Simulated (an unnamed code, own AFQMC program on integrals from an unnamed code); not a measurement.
**CuNH2 (singlet): AFQMC on the coupled-cluster ladder as a fragment species, def2-TZVP**

Aim: compute CuNH2 (singlet) with auxiliary-field quantum Monte Carlo on the same integrals as coupled cluster, and set the energies side by side.

The runs use the unnamed code, Gaussian basis, and an in-house AFQMC program on its integrals; all values are calculated; def2-TZVP, frozen cores.

Plan: PBE (unrestricted); CCSD(T) on RHF; r2SCAN (unrestricted); PBE0 (unrestricted); B3LYP (unrestricted); wB97M-V (unrestricted); B2PLYP (unrestricted); CCSDT(Q) on RHF; CCSD(T) on RHF; CCSD(T) on RHF; Phaseless AFQMC, CISD trial on RHF; UHF; CCSD(T) on UHF; CCSDT(Q) on UHF; Phaseless AFQMC, CISD trial on UHF.

### Step 1. The geometry

The geometry is a PBE0/def2-SVP stationary point (not a proven minimum).

4 atoms, charge 0, spin multiplicity 1.

Atoms are counted from 1 here; the program's logs count them from 0.

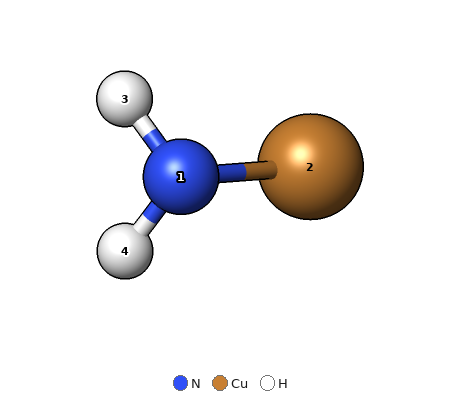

The geometry (nitrogen blue, copper orange, hydrogen white); atoms are numbered from 1 in the order of the file.

### Step 2. PBE (unrestricted)

Input file in.yaml:

```yaml
crystal:
  periodic: [false, false, false]
  atoms:
    - {symbol: N, position_ang: [-0.136546, 1.469396, -1.543848]}
    - {symbol: Cu, position_ang: [-0.075516, 0.240418, -0.197186]}
    - {symbol: H, position_ang: [-1.077857, 1.402618, -1.947724]}
    - {symbol: H, position_ang: [-0.142641, 2.389708, -1.089282]}
basis:
  gaussian: {orbitals: def2-TZVP}
magnetization: {spin_polarized: true, initial_magnetization: 0}
hamiltonian: {xc: {name: PBE}}
output: {orbitals: {seedname: orbitals}}
```

The run is started by

```console
dft run in.yaml --threads 1 --pin off --events-out ev --progress --plain --max-ram 8192MiB --backend cpu
```

Log:

```text
Functional definition: PBE
  name "PBE"
  cite "Perdew, Burke & Ernzerhof, Phys. Rev. Lett. 77, 3865 (1996) doi:10.1103/PhysRevLett.77.3865"
  parent pbe
  parameter kappa = 0.804
  parameter beta = 0.06672455060314922
  exchange = pbe_x(kappa = kappa, mu = beta*pi^2/3)
  correlation = pbe_c(beta = beta)
696 factors; their error is unknown
mean field evaluation 1: about -46141.2831 eV, gradient 6.3e1 eV
mean field evaluation 2: about -45959.3144 eV, gradient 2.7e2 eV
mean field evaluation 4: about -46148.4549 eV, gradient 5.5e1 eV
mean field evaluation 8: about -46155.2641 eV, gradient 9.8e-2 eV
mean field evaluation 16: about -46155.2295 eV, gradient 7.2e-5 eV
mean field evaluation 32: about -46154.0417 eV, gradient 8.0e0 eV
mean field -46155.22947847 eV, -1696.1733981956 hartree, gradient 2.1e-5 eV, S^2 0.000000; 2 other end points of the search recorded, 0 dependent functions left out
reference -46155.22951725 eV, -1696.1733996208 hartree; 19, 19 occupied and 69, 69 virtual orbitals, 696 factors
Total energy: -46155.22951725 eV, -1696.1733996208 hartree
```

It took 2.9 s on 1 thread of AMD EPYC 7R13 (Zen 3), shared host; peak memory 2.9 GiB.

From the report: ⟨S²⟩ of the determinant 0.000 (pure singlet: 0.00).

### Step 3. CCSD(T) on RHF

in.yaml: that of step 2 with these lines changed.

```diff
@@ -9,4 +9,3 @@
   gaussian: {orbitals: def2-TZVP}
-magnetization: {spin_polarized: true, initial_magnetization: 0}
-hamiltonian: {xc: {name: PBE}}
-output: {orbitals: {seedname: orbitals}}
+magnetization: {spin_polarized: false}
+correlation: {method: ccsd_t, electrons: outside_noble_gas, hamiltonian_folder: ham}
```

The run is started by

```console
dft run in.yaml --threads 1 --pin off --events-out ev --progress --plain --max-ram 24576MiB --backend cuda --devices 0, --max-vram 18GiB
```

Log, cut to the lines that bear on the results:

```text
Functional definition: HF
  name "HF"
  cite "Fock, Z. Phys. 61, 126 (1930) doi:10.1007/BF01340294"
  parent pbe
[...]
770 factors; integrals over basis functions are off by at most 1.2e-3 eV
[...]
mean field -46110.51635082 eV, -1694.5302210619 hartree, gradient 2.1e-6 eV, S^2 0.000000; 0 other end points of the search recorded, 0 dependent functions left out
10 core orbitals not correlated: weight in the atoms' cores, before any rotation towards them, 1.000 or more for the frozen orbitals, at most 0.000 for the correlated occupied ones
reference -46110.51635082 eV, -1694.5302210619 hartree; 9, 9 occupied and 69, 69 virtual orbitals, 770 factors
second order -17.99980073 eV of doubles, -0.00000000 eV of singles
cycle   1  -15.44069825 eV  change     2.6e0 eV  update   1.9e-1
[...]
cycle  18  -16.52683972 eV  change    2.1e-5 eV  update   9.6e-6
perturbative correction -0.64633493 eV, -0.0237523705 hartree
Total energy: -46127.68952546 eV, -1695.1613235898 hartree
```

Run time: 6 s. Hardware: 1 × NVIDIA H100 80GB HBM3 with 1 thread of AMD EPYC 7R13 (Zen 3), shared host; peak host memory 2.9 GiB.

From the report: correlation -17.1732 eV; T1 0.039; largest double amplitude 0.03.

This run also writes the integrals to the folder ham.

### Step 4. r2SCAN (unrestricted)

in.yaml: that of step 3 with these lines changed.

```diff
@@ -9,3 +9,3 @@
   gaussian: {orbitals: def2-TZVP}
-magnetization: {spin_polarized: false}
-correlation: {method: ccsd_t, electrons: outside_noble_gas, hamiltonian_folder: ham}
+magnetization: {spin_polarized: true, initial_magnetization: 0}
+hamiltonian: {xc: {name: r2SCAN}}
```

The run is started by

```console
dft run in.yaml --threads 1 --pin off --events-out ev --progress --plain --max-ram 8192MiB --backend cpu
```

Log:

```text
Functional definition: r2SCAN
  name "r2SCAN"
  cite "Furness, Kaplan, Ning, Perdew & Sun, J. Phys. Chem. Lett. 11, 8208 (2020) doi:10.1021/acs.jpclett.0c02405"
  cite "Furness, Kaplan, Ning, Perdew & Sun, J. Phys. Chem. Lett. 11, 9248 (2020) doi:10.1021/acs.jpclett.0c03077"
  parent r2scan
  parameter k0 = 0.174
  parameter k1 = 0.065
  parameter a1 = 4.9479
  exchange = r2scan_x(k0 = k0, k1 = k1, a1 = a1)
  correlation = r2scan_c
696 factors; their error is unknown
mean field evaluation 1: about -46149.6269 eV, gradient 6.3e1 eV
mean field evaluation 2: about -45980.8274 eV, gradient 2.8e2 eV
mean field evaluation 4: about -46157.7259 eV, gradient 4.4e1 eV
mean field evaluation 8: about -46162.2942 eV, gradient 3.3e-2 eV
mean field evaluation 16: about -46162.2633 eV, gradient 4.1e-5 eV
mean field -46162.26326859 eV, -1696.4318852150 hartree, gradient 4.2e-6 eV, S^2 0.000000; 1 other end points of the search recorded, 0 dependent functions left out
reference -46162.26328626 eV, -1696.4318858642 hartree; 19, 19 occupied and 69, 69 virtual orbitals, 696 factors
Total energy: -46162.26328626 eV, -1696.4318858642 hartree
```

Run time: 3.9 s. Hardware: 1 thread of AMD EPYC 7R13 (Zen 3), shared host; peak memory 2.9 GiB.

From the report: ⟨S²⟩ of the determinant 0.000 (pure singlet: 0.00).

### Step 5. PBE0 (unrestricted)

in.yaml: that of step 4 with these lines changed.

```diff
@@ -10,2 +10,3 @@
 magnetization: {spin_polarized: true, initial_magnetization: 0}
-hamiltonian: {xc: {name: r2SCAN}}
+hamiltonian: {xc: {name: PBE0}}
+output: {orbitals: {seedname: orbitals}}
```

Launched as before.

Log:

```text
Functional definition: PBE0
  name "PBE0"
  cite "Adamo & Barone, J. Chem. Phys. 110, 6158 (1999) doi:10.1063/1.478522"
  cite "Perdew, Burke & Ernzerhof, Phys. Rev. Lett. 77, 3865 (1996) doi:10.1103/PhysRevLett.77.3865"
  parent pbe
  parameter a = 0.25
  parameter kappa = 0.804
  parameter beta = 0.06672455060314922
  exchange = (1 - a)*pbe_x(kappa = kappa, mu = beta*pi^2/3) + a*exact_x
  correlation = pbe_c(beta = beta)
785 factors; their error is unknown
mean field evaluation 1: about -46144.6386 eV, gradient 5.9e1 eV
mean field evaluation 2: about -46060.8639 eV, gradient 2.0e2 eV
mean field evaluation 4: about -46153.8932 eV, gradient 2.0e1 eV
mean field evaluation 8: about -46154.9678 eV, gradient 1.4e-1 eV
mean field evaluation 16: about -46155.0058 eV, gradient 2.4e-4 eV
mean field -46155.00577994 eV, -1696.1651774261 hartree, gradient 2.5e-5 eV, S^2 0.000000; 1 other end points of the search recorded, 0 dependent functions left out
reference -46155.00580866 eV, -1696.1651784816 hartree; 19, 19 occupied and 69, 69 virtual orbitals, 785 factors
Total energy: -46155.00580866 eV, -1696.1651784816 hartree
```

It took 2.5 s on 1 thread of AMD EPYC 7R13 (Zen 3), shared host; peak memory 2.9 GiB.

From the report: ⟨S²⟩ of the determinant 0.000 (pure singlet: 0.00).

### Step 6. B3LYP (unrestricted)

in.yaml: that of step 5 with these lines changed.

```diff
@@ -10,3 +10,2 @@
 magnetization: {spin_polarized: true, initial_magnetization: 0}
-hamiltonian: {xc: {name: PBE0}}
-output: {orbitals: {seedname: orbitals}}
+hamiltonian: {xc: {name: B3LYP}}
```

The command is unchanged.

Log, cut to the lines that bear on the results:

```text
Functional definition: B3LYP
  name "B3LYP"
  cite "Stephens, Devlin, Chabalowski & Frisch, J. Phys. Chem. 98, 11623 (1994) doi:10.1021/j100096a001"
  cite "Becke, Phys. Rev. A 38, 3098 (1988) doi:10.1103/PhysRevA.38.3098"
  cite "Lee, Yang & Parr, Phys. Rev. B 37, 785 (1988) doi:10.1103/PhysRevB.37.785"
  cite "Vosko, Wilk & Nusair, Can. J. Phys. 58, 1200 (1980) doi:10.1139/p80-159"
[...]
785 factors; their error is unknown
[...]
mean field -46164.97393519 eV, -1696.5315003749 hartree, gradient 3.7e-5 eV, S^2 0.000000; 1 other end points of the search recorded, 0 dependent functions left out
reference -46164.97413321 eV, -1696.5315076521 hartree; 19, 19 occupied and 69, 69 virtual orbitals, 785 factors
Total energy: -46164.97413321 eV, -1696.5315076521 hartree
```

Run time: 2.5 s. Hardware: 1 thread of AMD EPYC 7R13 (Zen 3), shared host; peak memory 2.9 GiB.

From the report: ⟨S²⟩ of the determinant 0.000 (pure singlet: 0.00).

### Step 7. wB97M-V (unrestricted)

in.yaml: that of step 6 with these lines changed.

```diff
@@ -10,2 +10,3 @@
 magnetization: {spin_polarized: true, initial_magnetization: 0}
-hamiltonian: {xc: {name: B3LYP}}
+hamiltonian: {xc: {name: wB97M-V}}
+output: {orbitals: {seedname: orbitals}}
```

Same command.

Log, cut to the lines that bear on the results:

```text
Functional definition: wB97M-V
  name "wB97M-V"
  cite "Mardirossian & Head-Gordon, J. Chem. Phys. 144, 214110 (2016) doi:10.1063/1.4952647"
  cite "Becke, J. Chem. Phys. 107, 8554 (1997) doi:10.1063/1.475007"
  cite "Vydrov & Van Voorhis, J. Chem. Phys. 133, 244103 (2010) doi:10.1063/1.3521275"
  # Of w^i u^j: cxij and so on, Table III.
[...]
  gx(w, u) = 1 - cx + cx01*u + cx10*w
  gss(w, u) = css00 + css04*u^4 + css10*w + css20*w^2 + css43*w^4*u^3
  gos(w, u) = cos00 + cos10*w + (cos20 + cos21*u)*w^2 + (cos60 + cos61*u)*w^6
[...]
      + integral(e_c_pw_mod_opposite_spin*gos(b97_w_opposite, b97_u_opposite)) + vv10(b, c)
774 factors; their error is unknown
151 factors; integrals over basis functions are off by at most 3.7e-5 eV
[...]
mean field -46160.29654064 eV, -1696.3596092959 hartree, gradient 6.7e-5 eV, S^2 0.000000; 1 other end points of the search recorded, 0 dependent functions left out
reference -46160.29658749 eV, -1696.3596110173 hartree; 19, 19 occupied and 69, 69 virtual orbitals, 774 factors
Total energy: -46160.29658749 eV, -1696.3596110173 hartree
```

Wall time 9 s (1 thread of AMD EPYC 7R13 (Zen 3), shared host); peak memory 2.9 GiB.

From the report: ⟨S²⟩ of the determinant 0.000 (pure singlet: 0.00).

### Step 8. B2PLYP (unrestricted)

in.yaml: that of step 7 with these lines changed.

```diff
@@ -10,3 +10,3 @@
 magnetization: {spin_polarized: true, initial_magnetization: 0}
-hamiltonian: {xc: {name: wB97M-V}}
-output: {orbitals: {seedname: orbitals}}
+hamiltonian: {xc: {name: B2PLYP}}
+correlation: {electrons: outside_noble_gas}
```

Launched as before.

Log, cut to the lines that bear on the results:

```text
Functional definition: B2PLYP
  name "B2PLYP"
  cite "Grimme, J. Chem. Phys. 124, 034108 (2006) doi:10.1063/1.2148954"
  cite "Becke, Phys. Rev. A 38, 3098 (1988) doi:10.1103/PhysRevA.38.3098"
  cite "Lee, Yang & Parr, Phys. Rev. B 37, 785 (1988) doi:10.1103/PhysRevB.37.785"
[...]
770 factors; integrals over basis functions are off by at most 1.2e-3 eV
[...]
mean field -46148.06045947 eV, -1695.9099416067 hartree, gradient 8.3e-6 eV, S^2 0.000000; 3 other end points of the search recorded, 0 dependent functions left out
10 core orbitals not correlated: weight in the atoms' cores, before any rotation towards them, 1.000 or more for the frozen orbitals, at most 0.000 for the correlated occupied ones
reference -46148.06058309 eV, -1695.9099461495 hartree; 9, 9 occupied and 69, 69 virtual orbitals, 770 factors
second order -22.36246021 eV of doubles, -0.00000000 eV of singles
Total energy: -46154.09844734 eV, -1696.1318335683 hartree
```

Wall time 5.5 s (1 thread of AMD EPYC 7R13 (Zen 3), shared host); peak memory 2.9 GiB.

From the report: ⟨S²⟩ of the determinant 0.000 (pure singlet: 0.00).

### Step 9. CCSDT(Q) on RHF

in.yaml: that of step 8 with these lines changed.

```diff
@@ -9,4 +9,3 @@
   gaussian: {orbitals: def2-TZVP}
-magnetization: {spin_polarized: true, initial_magnetization: 0}
-hamiltonian: {xc: {name: B2PLYP}}
-correlation: {electrons: outside_noble_gas}
+magnetization: {spin_polarized: false}
+correlation: {method: ccsdt_q, electrons: outside_noble_gas}
```

The run is started by

```console
dft run in.yaml --threads 1 --pin off --events-out ev --progress --plain --max-ram 24576MiB --backend cuda --devices 0, --max-vram 18GiB
```

Log, cut to the lines that bear on the results:

```text
Functional definition: HF
  name "HF"
  cite "Fock, Z. Phys. 61, 126 (1930) doi:10.1007/BF01340294"
  parent pbe
[...]
1379 factors; integrals over basis functions are off by at most 1.5e-7 eV
[...]
mean field -46110.51640709 eV, -1694.5302231302 hartree, gradient 4.8e-6 eV, S^2 0.000000; 0 other end points of the search recorded, 0 dependent functions left out
10 core orbitals not correlated: weight in the atoms' cores, before any rotation towards them, 1.000 or more for the frozen orbitals, at most 0.000 for the correlated occupied ones
reference -46110.51640709 eV, -1694.5302231302 hartree; 9, 9 occupied and 69, 69 virtual orbitals, 1379 factors
second order -17.99983181 eV of doubles, -0.00000000 eV of singles
cycle   1  -15.44070644 eV  change     2.6e0 eV  update   2.1e-1
[...]
cycle  26  -17.18109605 eV  change   -8.4e-7 eV  update   1.3e-6
perturbative correction -0.02585180 eV, -0.0009500363 hartree
Total energy: -46127.72335495 eV, -1695.1625668005 hartree
```

It took 22 s on 1 × NVIDIA H100 80GB HBM3 with 1 thread of AMD EPYC 7R13 (Zen 3), shared host; peak host memory 2.9 GiB.

From the report: correlation -17.2069 eV; T1 0.039; largest double amplitude 0.05.

### Step 10. CCSD(T) on RHF

in.yaml: that of step 9 with these lines changed.

```diff
@@ -8,4 +8,4 @@
 basis:
-  gaussian: {orbitals: def2-TZVP}
+  gaussian: {orbitals: def2-TZVPP}
 magnetization: {spin_polarized: false}
-correlation: {method: ccsdt_q, electrons: outside_noble_gas}
+correlation: {method: ccsd_t, electrons: outside_noble_gas}
```

Launched as before.

Log, cut to the lines that bear on the results:

```text
Functional definition: HF
  name "HF"
  cite "Fock, Z. Phys. 61, 126 (1930) doi:10.1007/BF01340294"
  parent pbe
[...]
803 factors; integrals over basis functions are off by at most 1.1e-3 eV
[...]
mean field -46110.62156226 eV, -1694.5340875112 hartree, gradient 1.9e-6 eV, S^2 0.000000; 0 other end points of the search recorded, 0 dependent functions left out
10 core orbitals not correlated: weight in the atoms' cores, before any rotation towards them, 1.000 or more for the frozen orbitals, at most 0.000 for the correlated occupied ones
reference -46110.62156226 eV, -1694.5340875112 hartree; 9, 9 occupied and 104, 104 virtual orbitals, 803 factors
second order -20.32196450 eV of doubles, -0.00000000 eV of singles
cycle   1  -17.41484683 eV  change     2.9e0 eV  update   1.9e-1
[...]
cycle  19  -18.54337354 eV  change   -8.3e-6 eV  update   3.7e-6
perturbative correction -0.82207688 eV, -0.0302107680 hartree
Total energy: -46129.98701268 eV, -1695.2457546877 hartree
```

Wall time 5.5 s (1 × NVIDIA H100 80GB HBM3 with 1 thread of AMD EPYC 7R13 (Zen 3), shared host); peak host memory 2.9 GiB.

From the report: correlation -19.3655 eV; T1 0.038; largest double amplitude 0.03.

### Step 11. CCSD(T) on RHF

in.yaml: that of step 10 with these lines changed.

```diff
@@ -8,3 +8,3 @@
 basis:
-  gaussian: {orbitals: def2-TZVPP}
+  gaussian: {orbitals: "def2-QZVPP.json"}
 magnetization: {spin_polarized: false}
```

Launched as before.

Log, cut to the lines that bear on the results:

```text
Functional definition: HF
  name "HF"
  cite "Fock, Z. Phys. 61, 126 (1930) doi:10.1007/BF01340294"
  parent pbe
[...]
1399 factors; integrals over basis functions are off by at most 8.5e-4 eV
[...]
mean field -46111.83213553 eV, -1694.5785752583 hartree, gradient 2.5e-6 eV, S^2 0.000000; 0 other end points of the search recorded, 0 dependent functions left out
10 core orbitals not correlated: weight in the atoms' cores, before any rotation towards them, 1.000 or more for the frozen orbitals, at most 0.000 for the correlated occupied ones
reference -46111.83213553 eV, -1694.5785752583 hartree; 9, 9 occupied and 198, 198 virtual orbitals, 1399 factors
second order -21.57750871 eV of doubles, -0.00000000 eV of singles
cycle   1  -18.40052922 eV  change     3.2e0 eV  update   2.0e-1
[...]
cycle  19  -19.60381664 eV  change    6.2e-6 eV  update   5.9e-6
perturbative correction -0.97551209 eV, -0.0358494080 hartree
Total energy: -46132.41146425 eV, -1695.3348516397 hartree
```

Run time: 7 s. Hardware: 1 × NVIDIA H100 80GB HBM3 with 1 thread of AMD EPYC 7R13 (Zen 3), shared host; peak host memory 2.9 GiB.

From the report: correlation -20.5793 eV; T1 0.038; largest double amplitude 0.02.

### Step 12. Phaseless AFQMC, CISD trial on RHF

It reads the integrals that the CCSD(T) run on this determinant wrote.

The run is started by

```console
afqmc ham --method phaseless --trial cisd --walkers 4000 --populations 20 --least-time 60 --time-step 0.005 --steps-per-block 50 --equilibration-blocks 40 --max-blocks 4000 --target-error 0.00026 --factor-cut 1e-05 --seed 7434 --release-times 0.24,0.6,1.2,1.8,2.6 --release-step 0.04 --release-every 4 --taylor-order 6
```

Log:

```text
orbitals 78  electrons 9 9  factors 639 of 770
reference energy -1694.53022106 Eh
CCSD correlation -0.60735049 Eh in 19 cycles, weight of the determinant in the CISD state 0.8292
energy of the start -1695.137560 Eh
 block  time / (1/Eh)  mean weight  energy / Eh
     1     0.250  0.9999  -1695.133784
     2     0.500  1.0005  -1695.143227
     3     0.750  1.0006  -1695.151042
     4     1.000  1.0000  -1695.155444
     5     1.250  1.0000  -1695.156719
     6     1.500  1.0001  -1695.156071
     7     1.750  1.0002  -1695.157300
     8     2.000  0.9999  -1695.156959
     9     2.250  1.0002  -1695.160453
    10     2.500  0.9996  -1695.164092
    13     3.250  1.0003  -1695.161310
    17     4.250  1.0002  -1695.165058
    21     5.250  1.0001  -1695.161020
    25     6.250  0.9998  -1695.161595
    29     7.250  1.0002  -1695.161247
    33     8.250  0.9997  -1695.164451
    37     9.250  1.0000  -1695.161652
    41    10.250  1.0002  -1695.162947
    45    11.250  1.0001  -1695.163961
    49    12.250  1.0001  -1695.161889
    53    13.250  0.9998  -1695.161598
    57    14.250  0.9994  -1695.165462
    61    15.250  0.9996  -1695.162465
    65    16.250  0.9997  -1695.165090
    69    17.250  1.0002  -1695.165272
    73    18.250  0.9996  -1695.158984
    77    19.250  0.9999  -1695.160341
    81    20.250  0.9995  -1695.164850
    85    21.250  1.0007  -1695.160557
    89    22.250  1.0000  -1695.165682
    93    23.250  1.0002  -1695.166361
    97    24.250  1.0004  -1695.164309
   101    25.250  0.9992  -1695.160084
   105    26.250  1.0004  -1695.158330
   109    27.250  1.0004  -1695.162361
   113    28.250  0.9992  -1695.161193
   117    29.250  1.0001  -1695.164325
   121    30.250  1.0004  -1695.163164
   125    31.250  1.0006  -1695.162681
   129    32.250  1.0002  -1695.164874
   133    33.250  0.9996  -1695.168080
   137    34.250  1.0001  -1695.161773
   141    35.250  1.0009  -1695.164147
   145    36.250  0.9995  -1695.159576
   149    37.250  0.9997  -1695.161787
   153    38.250  1.0006  -1695.165420
   157    39.250  1.0002  -1695.161524
   161    40.250  0.9999  -1695.163144
   165    41.250  0.9999  -1695.161826
   169    42.250  0.9997  -1695.162869
   173    43.250  0.9994  -1695.158005
   177    44.250  1.0001  -1695.165527
   181    45.250  1.0005  -1695.162281
   185    46.250  1.0002  -1695.162949
   189    47.250  1.0001  -1695.167276
   193    48.250  0.9997  -1695.163279
   197    49.250  1.0001  -1695.163675
error from the spread of 20 populations
released: time / (1/Eh)  energy / Eh  error  mean overlap
  0.24  -1695.163319  0.000384  0.9950
  0.60  -1695.163761  0.000441  0.9859
  1.20  -1695.162798  0.001023  0.9731
  1.80  -1695.162302  0.001474  0.9681
  2.60  -1695.165079  0.002791  0.9531
energy -1695.163029 +/- 0.000310 Eh
```

Energy -46127.7359 ± 0.0084 eV. Caveats: constraint bias not in the error.

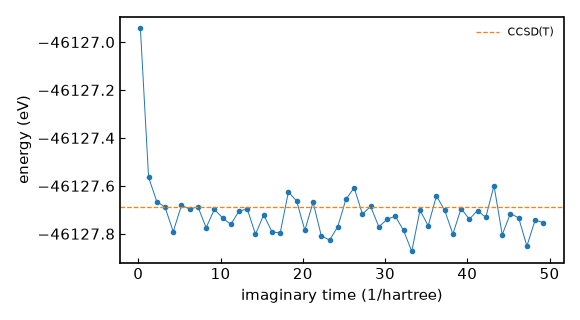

Block energies along the walk.

### Step 13. UHF

in.yaml: that of step 11 with these lines changed.

```diff
@@ -8,4 +8,5 @@
 basis:
-  gaussian: {orbitals: "def2-QZVPP.json"}
-magnetization: {spin_polarized: false}
-correlation: {method: ccsd_t, electrons: outside_noble_gas}
+  gaussian: {orbitals: def2-TZVP}
+magnetization: {spin_polarized: true, initial_magnetization: 0}
+hamiltonian: {xc: hf}
+output: {orbitals: {seedname: orbitals}}
```

The run is started by

```console
dft run in.yaml --threads 1 --pin off --events-out ev --progress --plain --max-ram 24576MiB --backend cuda --devices 0, --max-vram 18GiB
```

Log, cut to the lines that bear on the results:

```text
Functional definition: HF
  name "HF"
  cite "Fock, Z. Phys. 61, 126 (1930) doi:10.1007/BF01340294"
  parent pbe
[...]
770 factors; integrals over basis functions are off by at most 1.2e-3 eV
[...]
mean field -46110.59444799 eV, -1694.5330910800 hartree, gradient 1.8e-5 eV, S^2 0.945570; 3 other end points of the search recorded, 0 dependent functions left out
reference -46110.59444799 eV, -1694.5330910800 hartree; 19, 19 occupied and 69, 69 virtual orbitals, 770 factors
Total energy: -46110.59444799 eV, -1694.5330910800 hartree
```

Wall time 10 s (1 × NVIDIA H100 80GB HBM3 with 1 thread of AMD EPYC 7R13 (Zen 3), shared host); peak host memory 2.9 GiB.

From the report: ⟨S²⟩ of the determinant 0.946 (pure singlet: 0.00). The determinant is far from a pure spin state, so its energy mixes those of several spin states (harmless only where they are near-degenerate, as at dissociation).

(Continued in part 2 of 2.)
